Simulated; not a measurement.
**P6Pb: one candidate of a structure search**

Where does this trial cell of P6Pb go when cell and atoms are let free?

Program: an electronic-structure code. Level of theory: DFT PBE, scalar-relativistic, plane waves, PAW. These are calculated values, not measurements.

**1. The structure to begin with**

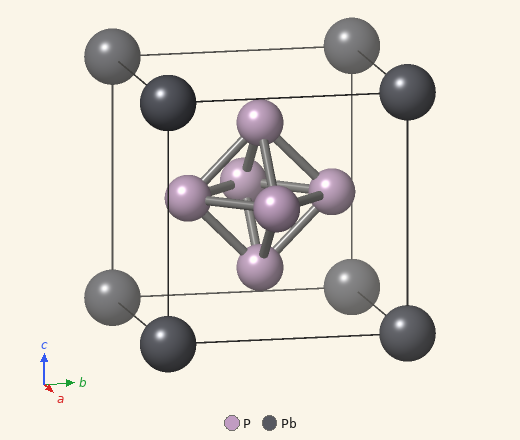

Start, viewed slightly off an axis; phosphorus pink, lead dark grey. Atoms on the faces are drawn again on the opposite ones.

As a file:

```
CELL_PARAMETERS angstrom
5.22243 0.00000 0.00000
0.00000 5.22243 0.00000
0.00000 0.00000 5.22243
ATOMIC_POSITIONS crystal
P 0.80013 0.50000 0.50000
P 0.19987 0.50000 0.50000
P 0.50000 0.50000 0.80013
P 0.50000 0.50000 0.19987
P 0.50000 0.19987 0.50000
P 0.50000 0.80013 0.50000
Pb 0.00000 0.00000 0.00000
```

Recipe of the guess: species swapped into a database cell of NdB6 (Pm-3m, No. 221), with Pb on the Nd sites and P on the B sites. The dimensions are guesses.

**2. Probe: one point on a coarse mesh**

The input, input.yaml:

```yaml
crystal:
  lattice:
    - [5.22242703, 0.0, 0.0]
    - [0.0, 5.22242703, 0.0]
    - [0.0, 0.0, 5.22242703]
  atoms:
    - { symbol: P, position: [0.80013388, 0.5, 0.5] }
    - { symbol: P, position: [0.19986612, 0.5, 0.5] }
    - { symbol: P, position: [0.5, 0.5, 0.80013388] }
    - { symbol: P, position: [0.5, 0.5, 0.19986612] }
    - { symbol: P, position: [0.5, 0.19986612, 0.5] }
    - { symbol: P, position: [0.5, 0.80013388, 0.5] }
    - { symbol: Pb, position: [0.0, 0.0, 0.0] }
basis:
  ecutwfc: 420
kpoints:
  mp_grid: { grid: [4, 4, 4] }
hamiltonian:
  xc: pbe
scf:
  occupations: { method: gaussian, width: 0.1 }
  lower_state_search: "off"
output:
  forces: true
  stress: true
  eigenvalues: true
```

Command:

```
$ dft run input.yaml --threads 1 --pin off --max-ram 2048MiB --backend cpu --events-out ev --progress --plain --runs-dir out
```

The log of the run, shortened:

```text
[...]
SCF converged after 8 iterations
Free energy (F): -16432.158730 eV
[...]
E sigma→0 (E₀):  -16432.145331 eV
Entropy (-TS):   -0.026800 eV (-3.829 meV/atom)
Fermi energy:    8.135774 eV
[...]
--- Forces (eV/Å), atoms counted from 1 ---
  atom   1  P      2.53209197     0.00000000     0.00000000
  atom   2  P     -2.53209197    -0.00000000     0.00000000
  atom   3  P      0.00000000    -0.00000000     2.53209197
  atom   4  P      0.00000000    -0.00000000    -2.53209197
  atom   5  P      0.00000000    -2.53209197    -0.00000000
  atom   6  P     -0.00000000     2.53209197     0.00000000
  atom   7  Pb    -0.00000000     0.00000000     0.00000000
[...]
--- Stress (GPa, compression-positive) ---
       19.798416      -0.000000       0.000000
        0.000000      19.798416       0.000000
        0.000000       0.000000      19.798416
  P = ⅓ Tr σ = 19.7984 GPa (197.984 kbar)
--- Band table (eV; the first three rows and the last of 10) ---
  k-point 0: bands = ["-9.8013", "-9.2884", "-9.2884", "-9.2882", "-9.2882", "-9.2882", "-3.2860", "-3.2860", "-3.2860", "-2.9433", "-2.9433", "-1.6147", "0.5064", "3.5241", "3.5241", "3.5241", "6.3145", "6.3145", "6.3145", "6.8300", "6.8300", "6.8300", "10.2609", "10.2609", "10.7166", [...]
[...]
```

Wall time 6.4 s (1 thread of Arm Neoverse N1, shared host); peak memory 0.35 GiB.

The probe gives pressure 19.8 GPa, largest force 2.53 eV/Å, gap on this mesh none (metal). A cheap, loose relaxation comes first.

**3. Rough relaxation on the coarse mesh**

Edit input.yaml of step 2 so:

```diff
@@ -26 +26,6 @@
   eigenvalues: true
+relax:
+  adjacent_minimum: "off"
+  f_tol: 0.04
+  max_steps: 70
+  cell: { stress_tol: 0.4 }
```

Command:

```
$ dft run input.yaml --threads 1 --pin off --max-ram 2048MiB --backend cpu --events-out ev --progress --plain --runs-dir out
```

The log of the run:

```text
Warning: RAYON_NUM_THREADS=1 ignored (pool sized by the plan → 1); use --threads N
Engine: dft, aarch64-unknown-linux-gnu
Pseudopotentials: kind: paw
Pseudopotential: P, paw, valence charge 5, recommended cutoff 420 eV (normal), P.paw
Pseudopotential: Pb, paw, valence charge 14, recommended cutoff 420 eV (normal), Pb.paw
Functional definition: PBE
  parameter kappa = 0.804
  parameter beta = 0.06672455060314922
  exchange = pbe_x(kappa = kappa, mu = beta*pi^2/3)
  correlation = pbe_c(beta = beta)
Crystal: 7 atoms, lattice volume = 142.435 Å³
Basis set: ecut = 420 eV, 2801 PW (Γ), exchange–correlation on 72×72×72 points (8 copies of the dense FFT grid, shifted against one another)
Bands: 29, of which v1, the nominal top of the filled ones, is band 22 counted from 1 (21 counted from 0)
Symmetry: 48 space group operations
Space group: Pm-3m (ITA 221), of the structure as read, at distance tolerance 5.2e-5 Å
k-points: 10 of 64
Non-local potential: P, projectors of the file, l = 0: 2, l = 1: 2, l = 2: 2
Non-local potential: Pb, projectors of the file, l = 0: 2, l = 1: 2, l = 2: 2, l = 3: 2
PAW form: soft (Blöchl's): semilocal exchange-correlation on the pseudo side does not see the compensation charge
PAW one-centre angular grid: P, 110 points (default); XC on 64 Gauss nodes
PAW one-centre angular grid: Pb, 590 points (default); XC on 64 Gauss nodes
Initial density: superposition of atomic densities (neutral atoms: chi_scale 0, normalization atom), corrected by the library's trained network
Initial wavefunctions: pseudopotential atomic-orbital guess
Functional: x = pbe(κ = 0.804, μ = 0.2195149727645171), c = pbe(β = 0.06672455060314922)
SCF iter   1: F=—  HF=-16432.205143 eV  |F-HF|=—  |Δ(HF+E_count)|=         —  Δρ=8.29e-3  dr2=2.31e-1  ethr=1.77e-3  ⟨swp⟩=9.2  Hψ=1752  notcnv=0
preconditioner: auto → Kerker (q_TF=auto, 2.243 Å⁻¹)  [metal: Δε(μ)=0.026 eV  Ē_g=11.207 eV  σ=0.100 eV  W_gap=0.15  n_scr=26 (ndim 8)  ℏωp=20.6 eV  f_vac=0.000  D(μ)=5.55/eV (n_scr^D=32)]
SCF iter   2: F=—  HF=-16432.168404 eV  |F-HF|=—  |Δ(HF+E_count)|=   3.67e-2  Δρ=4.85e-3  dr2=7.12e-2  ethr=5.25e-4  ⟨swp⟩=1.5  Hψ=400  notcnv=0  defer=1
SCF iter   3: F=—  HF=-16432.158990 eV  |F-HF|=—  |Δ(HF+E_count)|=   9.41e-3  Δρ=9.83e-4  dr2=5.33e-3  ethr=1.62e-4  ⟨swp⟩=2.3  Hψ=474  notcnv=0  defer=1
SCF iter   4: F=—  HF=-16432.158727 eV  |F-HF|=—  |Δ(HF+E_count)|=   2.63e-4  Δρ=6.01e-4  dr2=1.49e-3  ethr=1.21e-5  ⟨swp⟩=2.9  Hψ=481  notcnv=0  defer=7
SCF iter   5: F=—  HF=-16432.158725 eV  |F-HF|=—  |Δ(HF+E_count)|=   1.73e-6  Δρ=3.17e-4  dr2=3.71e-4  ethr=3.38e-6  ⟨swp⟩=1.7  Hψ=309  notcnv=0  defer=7
SCF iter   6: F=—  HF=-16432.158742 eV  |F-HF|=—  |Δ(HF+E_count)|=   1.71e-5  Δρ=7.11e-5  dr2=1.93e-5  ethr=8.43e-7  ⟨swp⟩=2.3  Hψ=428  notcnv=0  defer=7
SCF iter   7: F=—  HF=-16432.158730 eV  |F-HF|=—  |Δ(HF+E_count)|=   1.22e-5  Δρ=1.03e-5  dr2=3.92e-7  ethr=4.38e-8  ⟨swp⟩=2.3  Hψ=461  notcnv=0  defer=12
SCF iter   8: F=-16432.158730 eV  HF=-16432.158730 eV  |F-HF|=3.04e-9  |Δ(HF+E_count)|=   1.99e-7  Δρ=2.69e-6  dr2=1.35e-8  ethr=2.27e-10  ⟨swp⟩=13.6  Hψ=1741  notcnv=0
SCF 1 converged in 8 iterations: F = -16432.158730 eV  dr2 = 1.35e-8
relax step   1: F+E_penalty+E_count = -16432.15873036 eV  Δ(F+E_penalty+E_count) = +0.000e0 eV  max|allowed force component| = 2.532e0 eV/Å  Δτ_max = 0.0000 Å  P = +19.798 GPa  Ω = 142.435 Å³  (8 SCF iters, dr2 threshold 1.00e-7 eV, accepted)
Crystal: 7 atoms, lattice volume = 158.350 Å³
Basis set: ecut = 420 eV, 3071 PW (Γ), exchange–correlation on 72×72×72 points (8 copies of the dense FFT grid, shifted against one another)
Initial density: handed on by an earlier stage of this run
Initial wavefunctions: those handed on with the density
iter 1 solved again at ethr=1.35e-3 eV; its pass at ethr=3.10e-3 eV (dr2=5.93e-1 eV) is discarded
SCF iter   1: F=—  HF=-16433.688263 eV  |F-HF|=—  |Δ(HF+E_count)|=         —  Δρ=8.95e-3  dr2=6.12e-1  ethr=1.35e-3  ⟨swp⟩=1.1  Hψ=1845  notcnv=0
preconditioner: auto → Kerker (q_TF=auto, 2.204 Å⁻¹)  [metal: Δε(μ)=0.096 eV  Ē_g=10.854 eV  σ=0.100 eV  W_gap=0.47  n_scr=26 (ndim 8)  ℏωp=19.6 eV  f_vac=0.000  D(μ)=4.79/eV (n_scr^D=32)]
SCF iter   2: F=—  HF=-16433.596792 eV  |F-HF|=—  |Δ(HF+E_count)|=   9.15e-2  Δρ=4.31e-3  dr2=1.07e-1  ethr=1.35e-3  ⟨swp⟩=1.8  Hψ=322  notcnv=0
SCF iter   3: F=—  HF=-16433.574825 eV  |F-HF|=—  |Δ(HF+E_count)|=   2.20e-2  Δρ=9.86e-4  dr2=2.19e-3  ethr=2.42e-4  ⟨swp⟩=2.1  Hψ=436  notcnv=0  defer=1
SCF iter   4: F=—  HF=-16433.574734 eV  |F-HF|=—  |Δ(HF+E_count)|=   9.18e-5  Δρ=2.94e-4  dr2=2.96e-4  ethr=4.97e-6  ⟨swp⟩=2.3  Hψ=448  notcnv=0  defer=2
SCF iter   5: F=—  HF=-16433.574811 eV  |F-HF|=—  |Δ(HF+E_count)|=   7.78e-5  Δρ=1.09e-4  dr2=2.07e-5  ethr=6.73e-7  ⟨swp⟩=2.2  Hψ=492  notcnv=0  defer=2
SCF iter   6: F=—  HF=-16433.574826 eV  |F-HF|=—  |Δ(HF+E_count)|=   1.50e-5  Δρ=3.26e-5  dr2=3.69e-6  ethr=4.70e-8  ⟨swp⟩=2.7  Hψ=553  notcnv=0  defer=2
SCF iter   7: F=-16433.574829 eV  HF=-16433.574828 eV  |F-HF|=5.79e-7  |Δ(HF+E_count)|=   1.91e-6  Δρ=1.31e-5  dr2=4.77e-7  ethr=1.59e-9  ⟨swp⟩=10.6  Hψ=1531  notcnv=0
SCF 2 converged in 7 iterations: F = -16433.574829 eV  dr2 = 4.77e-7
relax step   2: F+E_penalty+E_count = -16433.57482886 eV  Δ(F+E_penalty+E_count) = -1.416e0 eV  max|allowed force component| = 1.839e0 eV/Å  Δτ_max = 0.0021 Å  P = +9.099 GPa  Ω = 158.350 Å³  energy of the carried Pulay correction = -2.830e-3 eV  (7 SCF iters, dr2 threshold 7.00e-7 eV, accepted)
Crystal: 7 atoms, lattice volume = 173.378 Å³
Basis set: ecut = 420 eV, 3407 PW (Γ), exchange–correlation on 72×72×72 points (8 copies of the dense FFT grid, shifted against one another)
iter 1 solved again at ethr=5.80e-4 eV; its pass at ethr=3.10e-3 eV (dr2=2.55e-1 eV) is discarded
SCF iter   1: F=—  HF=-16434.373002 eV  |F-HF|=—  |Δ(HF+E_count)|=         —  Δρ=6.00e-3  dr2=2.63e-1  ethr=5.80e-4  ⟨swp⟩=1.5  Hψ=1830  notcnv=0
preconditioner: auto → Kerker (q_TF=auto, 2.171 Å⁻¹)  [metal: Δε(μ)=0.016 eV  Ē_g=10.446 eV  σ=0.100 eV  W_gap=0.09  n_scr=26 (ndim 8)  ℏωp=18.7 eV  f_vac=0.001  D(μ)=7.40/eV (n_scr^D=80)]
SCF iter   2: F=—  HF=-16434.330043 eV  |F-HF|=—  |Δ(HF+E_count)|=   4.30e-2  Δρ=3.24e-3  dr2=6.01e-2  ethr=5.80e-4  ⟨swp⟩=1.5  Hψ=314  notcnv=0
SCF iter   3: F=—  HF=-16434.315758 eV  |F-HF|=—  |Δ(HF+E_count)|=   1.43e-2  Δρ=6.49e-4  dr2=1.09e-3  ethr=1.37e-4  ⟨swp⟩=2.0  Hψ=422  notcnv=0
SCF iter   4: F=—  HF=-16434.315687 eV  |F-HF|=—  |Δ(HF+E_count)|=   7.09e-5  Δρ=2.38e-4  dr2=2.12e-4  ethr=2.47e-6  ⟨swp⟩=2.3  Hψ=457  notcnv=0
SCF iter   5: F=—  HF=-16434.315818 eV  |F-HF|=—  |Δ(HF+E_count)|=   1.31e-4  Δρ=7.64e-5  dr2=1.43e-5  ethr=4.81e-7  ⟨swp⟩=2.4  Hψ=505  notcnv=0
SCF iter   6: F=—  HF=-16434.315826 eV  |F-HF|=—  |Δ(HF+E_count)|=   8.24e-6  Δρ=2.22e-5  dr2=1.82e-6  ethr=3.26e-8  ⟨swp⟩=2.8  Hψ=585  notcnv=0
SCF iter   7: F=-16434.315828 eV  HF=-16434.315828 eV  |F-HF|=4.29e-7  |Δ(HF+E_count)|=   1.67e-6  Δρ=9.04e-6  dr2=2.87e-7  ethr=1.59e-9  ⟨swp⟩=9.5  Hψ=1429  notcnv=0
SCF 3 converged in 7 iterations: F = -16434.315828 eV  dr2 = 2.87e-7
relax step   3: F+E_penalty+E_count = -16434.31582835 eV  Δ(F+E_penalty+E_count) = -7.410e-1 eV  max|allowed force component| = 7.455e-1 eV/Å  Δτ_max = 0.0290 Å  P = +2.397 GPa  Ω = 173.378 Å³  energy of the carried Pulay correction = -5.243e-3 eV  (7 SCF iters, dr2 threshold 7.00e-7 eV, accepted)
[... 12 lines left out ...]
relax step   4: F+E_penalty+E_count = -16434.43882461 eV  Δ(F+E_penalty+E_count) = -1.230e-1 eV  max|allowed force component| = 3.783e-1 eV/Å  Δτ_max = 0.0206 Å  P = +0.612 GPa  Ω = 179.496 Å³  energy of the carried Pulay correction = -6.162e-3 eV  (7 SCF iters, dr2 threshold 7.00e-7 eV, accepted)
[... 10 lines left out ...]
relax step   5: F+E_penalty+E_count = -16434.48942001 eV  Δ(F+E_penalty+E_count) = -5.060e-2 eV  max|allowed force component| = 2.622e-1 eV/Å  Δτ_max = 0.0190 Å  P = +0.158 GPa  Ω = 182.295 Å³  energy of the carried Pulay correction = -6.570e-3 eV  (5 SCF iters, dr2 threshold 7.00e-7 eV, accepted)
[... 12 lines left out ...]
relax step   6: F+E_penalty+E_count = -16434.46026902 eV  Δ(F+E_penalty+E_count) = +2.915e-2 eV  max|allowed force component| = 4.547e-1 eV/Å  Δτ_max = 0.0366 Å  P = +0.574 GPa  Ω = 185.181 Å³  energy of the carried Pulay correction = -6.985e-3 eV  (7 SCF iters, dr2 threshold 7.00e-7 eV, rejected (line search))
[... 13 lines left out ...]
relax step   7: F+E_penalty+E_count = -16434.49926925 eV  Δ(F+E_penalty+E_count) = -9.849e-3 eV  max|allowed force component| = 6.337e-2 eV/Å  Δτ_max = 0.0148 Å  P = -0.066 GPa  Ω = 184.551 Å³  energy of the carried Pulay correction = -6.895e-3 eV  (8 SCF iters, accepted)
[... 9 lines left out ...]
relax step   8: F+E_penalty+E_count = -16434.50011996 eV  Δ(F+E_penalty+E_count) = -8.507e-4 eV  max|allowed force component| = 8.116e-4 eV/Å  Δτ_max = 0.0030 Å  P = -0.015 GPa  Ω = 184.021 Å³  energy of the carried Pulay correction = -6.819e-3 eV  (5 SCF iters, dr2 threshold 2.51e-7 eV, accepted)
Basis set: ecut = 420 eV, 3695 PW (Γ), exchange–correlation on 80×80×80 points (8 copies of the dense FFT grid, shifted against one another)
Initial wavefunctions: pseudopotential atomic-orbital guess (no wavefunctions were taken with the density)
iter 1 solved again at ethr=2.74e-7 eV; its pass at ethr=3.10e-3 eV (dr2=1.20e-4 eV) is discarded
SCF iter   1: F=—  HF=-16434.532670 eV  |F-HF|=—  |Δ(HF+E_count)|=         —  Δρ=3.58e-4  dr2=2.98e-5  ethr=2.74e-7  ⟨swp⟩=5.0  Hψ=2655  notcnv=0
preconditioner: auto → Resta (q_TF=auto, 2.149 Å⁻¹)  ε∞=4.1  [insulator: Δε(μ)=0.112 eV  Ē_g=10.239 eV  σ=0.100 eV  W_gap=0.54  n_scr=26 (ndim 8)  ℏωp=18.2 eV  f_vac=0.004  D(μ)=4.38/eV (n_scr^D=26)  ε∞_Penn≈4.1]
SCF iter   2: F=—  HF=-16434.532846 eV  |F-HF|=—  |Δ(HF+E_count)|=   1.76e-4  Δρ=1.89e-4  dr2=7.65e-6  ethr=6.78e-8  ⟨swp⟩=2.6  Hψ=483  notcnv=0
SCF iter   3: F=—  HF=-16434.532905 eV  |F-HF|=—  |Δ(HF+E_count)|=   5.85e-5  Δρ=2.23e-5  dr2=1.47e-6  ethr=1.74e-8  ⟨swp⟩=2.0  Hψ=470  notcnv=0
SCF iter   4: F=—  HF=-16434.532908 eV  |F-HF|=—  |Δ(HF+E_count)|=   3.59e-6  Δρ=3.34e-6  dr2=6.35e-9  ethr=3.33e-9  ⟨swp⟩=2.4  Hψ=414  notcnv=0
SCF iter   5: F=-16434.532908 eV  HF=-16434.532908 eV  |F-HF|=6.84e-10  |Δ(HF+E_count)|=   9.91e-9  Δρ=8.56e-7  dr2=5.69e-10  ethr=1.02e-11  ⟨swp⟩=9.0  Hψ=1408  notcnv=0
SCF 9 converged in 5 iterations: F = -16434.532908 eV  dr2 = 5.69e-10
relax step   9: F+E_penalty+E_count = -16434.53290822 eV  Δ(F+E_penalty+E_count) = -3.279e-2 eV  max|allowed force component| = 1.831e-3 eV/Å  Δτ_max = 0.0000 Å  P = +0.262 GPa  Ω = 184.021 Å³  stress off target by 2.62e-1 GPa  SCF on the basis re-selected at this cell (its energy is not comparable with the rows above)  (5 SCF iters)
basis re-selected at this cell: Δ(F+E_penalty+E_count) = -3.279e-2 eV, ΔP = +0.277 GPa vs the last step (what re-selecting the basis moved, of the pressure what is left beyond the Pulay correction that the steps carried, after the strain that the cell walked since its last selection, with what the two solves' SCF thresholds leave and, on support functions, any second-order correction that the steps lacked; it is no measure of the basis error at this ecutwfc). The dense FFT grid was sized anew with the basis: this SCF ran on 40×40×40 points, the steps before it on 36×36×36, so part of this shift can come from that change (see relax.cell in the input reference). This SCF's stress stands 2.62e-1 GPa from its target on what of the cell is left free (relax.cell.stress_tol is 4.00e-1 GPa) and its largest allowed force component is 1.83e-3 eV/Å (relax.f_tol is 4.00e-2 eV/Å): within both
SCF converged after 5 iterations
Free energy (F): -16434.532908 eV
Harris-Foulkes:  -16434.532908 eV  (|F-HF|=6.84e-10)
Internal energy: -16434.510960 eV  (E = F + TS)
E sigma→0 (E₀):  -16434.521934 eV
Entropy (-TS):   -0.021948 eV (-3.135 meV/atom)
Fermi energy:    5.368288 eV
--- Per-component energies (eV) ---
  E_band       = -140.704728
  E_kinetic    = 701.271391
  E_local      = -1930.552928  (includes V_loc(G=0)·N_el)
  E_nonlocal   = 553.079429
  E_hartree    = 700.582007
  E_xc         = -583.855508
  E_vxc        = -489.189757  (∫ρ·V_xc dr)
  E_paw        = -13819.447133  (= ΣΔE_a)
  E_vpaw       = -376.477061  (= ΣTr[D̂ρ^β])
  E_aug_tail   = 0.000069  (compensation charges beyond the density's cutoff)
  E_ewald      = -2055.588287
  E_smearing   = -0.021948  (= −TS)
  E_closure    = 0.000000  (closes the sum)
  Σ components = -16434.532908   (vs F -16434.532908, Δ=0.00e0)
--- Forces (eV/Å), atoms counted from 1 ---
  atom   1  P     -0.00183055     0.00000000    -0.00000000
  atom   2  P      0.00183055    -0.00000000     0.00000000
  atom   3  P      0.00000000     0.00000000    -0.00183055
  atom   4  P     -0.00000000    -0.00000000     0.00183055
  atom   5  P     -0.00000000     0.00183055     0.00000000
  atom   6  P      0.00000000    -0.00183055    -0.00000000
  atom   7  Pb    -0.00000000    -0.00000000    -0.00000000
  max |Σ_I F_I| component: 4.40e-17 eV/Å
--- Stress (GPa, compression-positive) ---
        0.261541      -0.000000      -0.000000
       -0.000000       0.261541      -0.000000
       -0.000000      -0.000000       0.261541
  P = ⅓ Tr σ = 0.2615 GPa (2.615 kbar)
--- Band table (eV; the first three rows and the last of 10) ---
  k-point 0: bands = ["-12.5793", "-12.5793", "-12.5775", "-12.5775", "-12.5775", "-9.3271", "-5.7746", "-5.7746", "-3.9870", "-3.9870", "-3.9870", "-3.2636", "-2.1787", "2.5443", "2.5443", "2.5443", "3.6615", "3.6615", "3.6615", "3.7600", "3.7600", "3.7600", "6.4561", "6.4561", "6.8641", "6.8641", "6.8641", "8.6032", "9.7012"]
  k-point 1: bands = ["-12.5792", "-12.5788", "-12.5777", "-12.5777", "-12.5775", "-9.1890", "-6.4300", "-5.7709", "-3.9511", "-3.9511", "-3.8674", "-3.0203", "-1.4336", "1.7057", "1.7057", "2.5580", "3.4417", "3.5274", "3.7958", "3.7958", "5.0146", "5.1365", "5.1365", "6.2257", "6.5235", "6.6593", "6.6593", "9.2690", "9.2690"]
  k-point 2: bands = ["-12.5791", "-12.5783", "-12.5778", "-12.5778", "-12.5774", "-9.0122", "-6.9582", "-5.7671", "-3.9136", "-3.9136", "-3.7094", "-3.1257", "0.0389", "1.2591", "1.2591", "1.9509", "2.5718", "3.4060", "3.8977", "3.8977", "5.1272", "5.2872", "6.2516", "6.2516", "6.5779", "7.2103", "7.2103", "7.8496", "7.8496"]
  k-point 9: bands = ["-12.5784", "-12.5784", "-12.5784", "-12.5776", "-12.5776", "-8.0356", "-6.8915", "-6.8915", "-6.8915", "-3.1068", "0.3659", "0.3659", "0.3659", "0.3770", "0.3770", "0.3770", "0.4532", "0.4532", "5.2186", "5.6607", "5.6607", "5.6607", "6.2777", "6.2777", "6.2777", "6.9853", "6.9853", "6.9853", "8.6316"]
--- Relaxed structure (8 steps of the walk, 7 accepted, 1 SCFs on fresh bases) ---
  F+E_penalty+E_count = -16434.53290822 eV   max|allowed force component| = 1.831e-3 eV/Å   (the final SCF, on the basis selected at the relaxed cell)
  cell:  # Å, volume = 184.0211 Å³
    - [5.687951126711006, 5.13581318503263e-34, -3.7876622239615634e-33]
    - [-3.85185988877447e-34, 5.687951126711006, 2.4876595115001794e-34]
    - [-2.1827206036388674e-33, 2.4876595115001794e-34, 5.687951126711006]
  atoms:
    - { symbol: P, position: [0.8159475026580068, 0.49999999999999994, 0.49999999999999994] }
    - { symbol: P, position: [0.18405249734199333, 0.49999999999999994, 0.49999999999999994] }
    - { symbol: P, position: [0.49999999999999994, 0.49999999999999994, 0.8159475026580068] }
    - { symbol: P, position: [0.49999999999999994, 0.49999999999999994, 0.18405249734199333] }
    - { symbol: P, position: [0.49999999999999994, 0.18405249734199333, 0.49999999999999994] }
    - { symbol: P, position: [0.49999999999999994, 0.8159475026580068, 0.49999999999999994] }
    - { symbol: Pb, position: [-6.880624183017548e-19, -5.338415314410154e-19, 1.1863145143133707e-20] }
```

Run time: 60 s. Hardware: 1 thread of Arm Neoverse N1, shared host; peak memory 0.39 GiB.

Relaxation path:

```
step  energy from step 1 (eV/cell)  largest force component (eV/Å)  pressure (GPa)  volume (Å³)
   1                        0.0000                          2.5321           19.80       142.44
   2                       -1.4161                          1.8391            9.10       158.35
   3                       -2.1571                          0.7455            2.40       173.38
   4                       -2.2801                          0.3783            0.61       179.50
   5                       -2.3307                          0.2622            0.16       182.29
   6                       -2.3015                          0.4547            0.57       185.18
   7                       -2.3405                          0.0634           -0.07       184.55
   8                       -2.3414                          0.0008           -0.02       184.02
   9                       -2.3742                          0.0018            0.26       184.02
```

Step 1 is the start. Step 9 repeats the geometry before it on a plane-wave basis chosen anew for that cell, so its energy need not be comparable with the rows above. Step 6 was tried and not accepted.

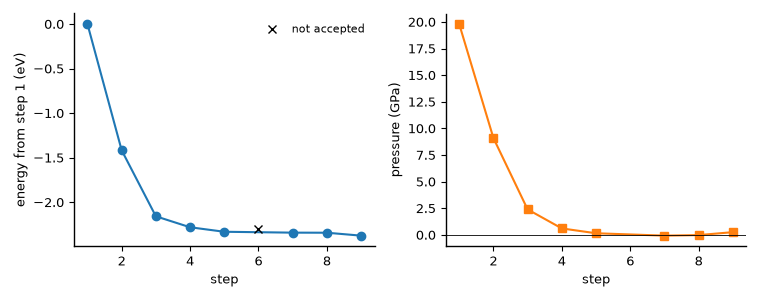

Energy and pressure along the relaxation.

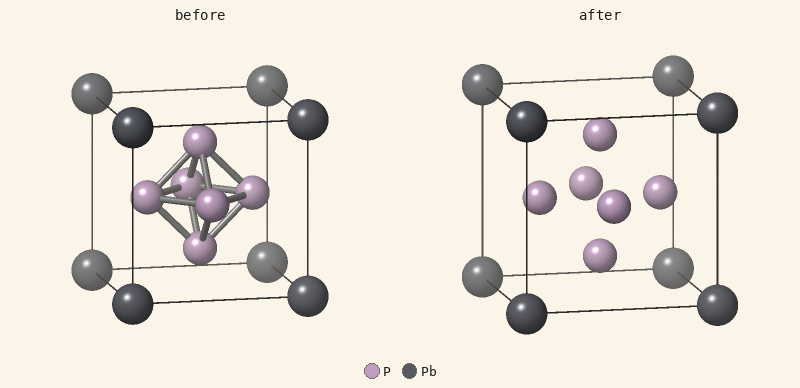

The structure before (left) and after (right) the relaxation, drawn at the same scale.

|  | before | after | change |
| --- | --- | --- | --- |
| a (Å) | 5.222 | 5.688 | +8.9 % |
| b (Å) | 5.222 | 5.688 | +8.9 % |
| c (Å) | 5.222 | 5.688 | +8.9 % |
| volume (Å³/atom) | 20.35 | 26.29 | +29.2 % |
| shortest distance (Å) | 2.088 | 2.094 | +0.3 % |
| space group (0.01 Å) | Pm-3m | Pm-3m | same |

Forces and stress were held to the start's 48 operations: a distortion of lower symmetry was not tested.

(Continued in part 2 of 3.)
